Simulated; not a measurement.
**Predicting a coupling of CaMn2Ge2 from a short series in isotropic strain**

How does one exchange coupling of CaMn2Ge2 follow strain? One row of the series is withheld as a test of the fit.

Main program and level: unnamed code; PBEsol; plane-wave spin-polarised DFT, collinear, PAW, exchange couplings from one run's states; PAW set soft_1.

In doubt: couplings from runs with rigid moments are approximate, which bears on exchange couplings and what follows from them.

## (1) Starting point

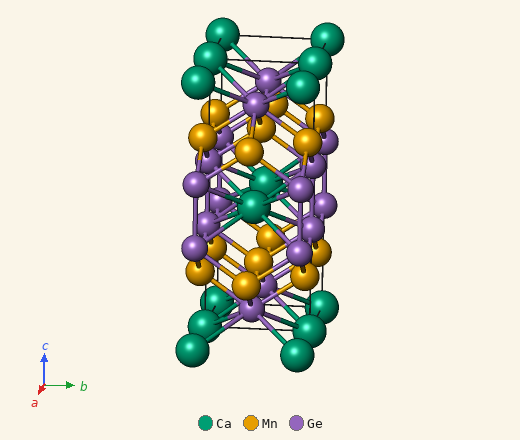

The starting structure, seen slightly off an axis (calcium teal, manganese orange, germanium purple). 2×1×1 cells are drawn. This picture shows the conventional cell, with its axes. Some periodic images of atoms are drawn too.

## (2) The reference run

Input file input.yaml:

```yaml
crystal:
  lattice:
    - [-2.085, 2.085, 5.44]
    - [2.085, -2.085, 5.44]
    - [2.085, 2.085, -5.44]
  atoms:
    - { symbol: Ca, position: [0.0, 0.0, 0.0] }
    - { symbol: Mn, position: [0.75, 0.25, 0.5], spin: 3.1 }
    - { symbol: Mn, position: [0.25, 0.75, 0.5], spin: -3.1 }
    - { symbol: Ge, position: [0.381, 0.381, 0.0] }
    - { symbol: Ge, position: [0.619, 0.619, 0.0] }
magnetization:
  spin_polarized: true
kpoints:
  mp_grid: { grid: [14, 14, 14] }
  band_path:
    path:
      - [0.0, 0.0, 0.0]
      - [0.0, 0.0, 0.5]
      - [0.25, 0.25, 0.25]
      - [0.0, 0.5, 0.0]
      - [0.0, 0.0, 0.0]
      - [0.5, 0.5, -0.5]
      - [0.2867243678, 0.7132756322, -0.2867243678]
    npoints: 11
hamiltonian:
  xc: pbesol
  pseudopotentials: { kind: paw, paw: { folder: soft_1 }, xc_functional: pbe }
scf:
  occupations: { method: fermi_dirac, width: 0.1 }
  lower_state_search: "off"
output:
  write_bands: true
  eigenstates:
    nscf_kmesh: { grid: [14, 14, 14] }
    top_band: c68
    exchange_couplings: { magnetic: [{ species: Mn }] }
checkpoint:
  read: ground.run
```

Started as:

```bash
$ dft run input.yaml --threads 4 --pin off --max-ram 8192MiB --backend cpu --events-out ev --progress --plain --runs-dir out
```

Numbers of over 12 decimals in the logs are rounded to 6 here.

What it wrote:

```text
[...]
k-point 0 ↑: bands = [... 30 lower, 9.8727, 9.8727, 11.0023, 11.0023, 11.3419, 11.5902, 11.9829, 12.1486, ... 7 higher]
  k-point 1 ↑: bands = [... 30 lower, 9.6949, 9.8516, 10.7230, 10.7993, 11.4627, 11.6190, 11.9697, 12.2173, ... 7 higher]
  k-point 2 ↑: bands = [... 30 lower, 9.3731, 9.7811, 10.2711, 10.4403, 11.5563, 11.6043, 11.9258, 12.3269, ... 7 higher]
  k-point 243 ↓: bands = [... 30 lower, 9.4090, 10.3043, 10.6594, 11.2326, 11.2326, 11.5157, 12.1613, 12.7670, ... 7 higher]
[key lines of the parts left out:]
SCF converged after 3 iterations
Magnetization: 0.0000 μB (34.0000 up, 34.0000 down)
Free energy (F): -18039.801780 eV
Fermi energy:    10.931203 eV
```

Elapsed: 6.5 min, on 4 threads of Arm Neoverse V2, shared host; peak memory 2.7 GiB; 26 min of CPU time.

No rotation is typed; constrained moments failed or did not fit here, and the run fell back to rigid ones.

The state is antiferromagnetic, the couplings are taken by the formula for rigid moments, and E = −Σ J_ij e_i·e_j over ordered pairs of unit vectors. The series follows the Mn–Mn pairs at 4.17 Å that are the strongest in this run. The other runs scale the cell and the atoms with it by 1 + ε, without relaxing, and converge the same order anew.

## (3) The series

| strain ε (%) | J (meV) | mean-field temperature (K) | largest moment (μB) | cheapest rotation on the mesh | gap |
| --- | --- | --- | --- | --- | --- |
| -4 | 12.93 | 975 | 2.58 | negative | none |
| -2 | ? | ? | ? | ? | ? |
| -1 | 9.71 | 775 | 2.96 | negative | none |
| 0 | 8.709 | 716 | 3.07 | negative | none |
| +2 | 7.065 | 628 | 3.28 | not negative | none |
| +4 | 5.986 | 651 | 3.46 | not negative | none |

The cheapest rotation is the lowest energy of a small turn of the moments; a negative one marks a state that is not the lowest by its couplings. Wanted: J at strain ε = -2 %.

## (4) The fit

J is a net of several terms, and no law is assured; as a first guess try a power of the distance, |J| ∝ d^(−n), a straight line of ln|J| against ln(1 + ε): ln|J| = a + b ln(1 + ε), with n = −b.

| x = ln(1 + ε) | y = ln\|J\| | x − x̄ | y − ȳ | fit |
| --- | --- | --- | --- | --- |
| -0.04082 | 2.560 | -0.0425 | 0.411 | 2.562 |
| -0.01005 | 2.273 | -0.0117 | 0.125 | 2.262 |
| 0 | 2.164 | -0.00163 | 0.0160 | 2.164 |
| 0.01980 | 1.955 | 0.0182 | -0.193 | 1.971 |
| 0.03922 | 1.789 | 0.0376 | -0.359 | 1.782 |

With x̄ = 0.001630 and ȳ = 2.148, least squares gives b = Σ(x − x̄)(y − ȳ)/Σ(x − x̄)² = -9.755 and a = ȳ − b x̄ = 2.164. At x = -0.02020 the line gives y = 2.361, so J = 10.6 meV.

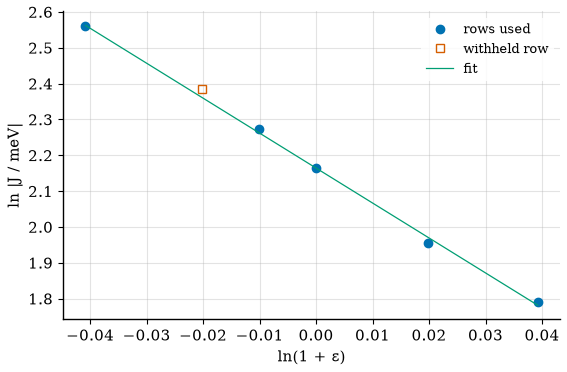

The straight-line fit, with the withheld run beside it.

## (5) Outcome

```yaml
j_predicted_by_the_fit: 10.6 meV
j_of_the_withheld_run: 10.9 meV
mean_field_temperature_of_the_withheld_run: 845 K
largest_moment_of_the_withheld_run: 2.84 μB
its_cheapest_rotation_and_gap: negative, none
```

In words: The fit predicts 10.6 meV, and the withheld run gave 10.9 meV: a miss of 2.4 %. The line holds the rows used within 2 % of J. The mean exponent is n = 9.8; between neighbouring rows it runs from 8.5 to 11. In 5 of the 6 runs the program gave no Tyablikov temperature (state not lowest and mean unsettled). At +4 another pair is stronger than the one followed. Where the cheapest rotation is negative the state is not the lowest by its own couplings, or nearly so, and the mean-field temperature can be that of another order; the fit is made on J alone.

Caveats: Computed site moments are counted inside spheres whose size follows the cell. Couplings at rigid moments can miss size and sign. Atoms were strained with the cell and not relaxed. Temperatures are mean-field values for classical spins, which lie above the model's own transition. Against total energies, these couplings put the other orders at 67 meV («antiferro q=(1/2,1/2,1/2) +−−+», self-consistent 58), 108 meV («antiferro q=(0,1/2,0) +−+−», self-consistent 102), -6.5 meV («ferro ++», self-consistent 123) and 89 meV («antiferro q=(0,0,1/2) +−−+», self-consistent 176) a magnetic atom above «antiferro +−» (free energies at a smearing of 0.1 eV; pairs out to 11.8 Å, the last 1 Å of which moves the sums by up to 5.3 meV; q in fractions of the reciprocal vectors of the smallest cell). The cell is a database entry; whether it is the phase that this substance takes at low temperature was not checked, so the results belong to this structure alone. The program's own search for lower states was off in the run that this rests on.

[Logs and program files are shortened in this print: banners, set-up blocks, solver, clock and traceback lines can be left out without a mark of their own.]

[Logs are printed without paths, hosts, clocks, repeated set-up lines and the standing remarks that a program may print on its own settings, such as how far it seeks lower states.]

[Hosts, paths, dates, database ids (printed as entryN), source tags and the programs' standing remarks are cut or masked in the printed files.]

[Where a cell is said to come from a database of computed structures, the database is the Materials Project.]
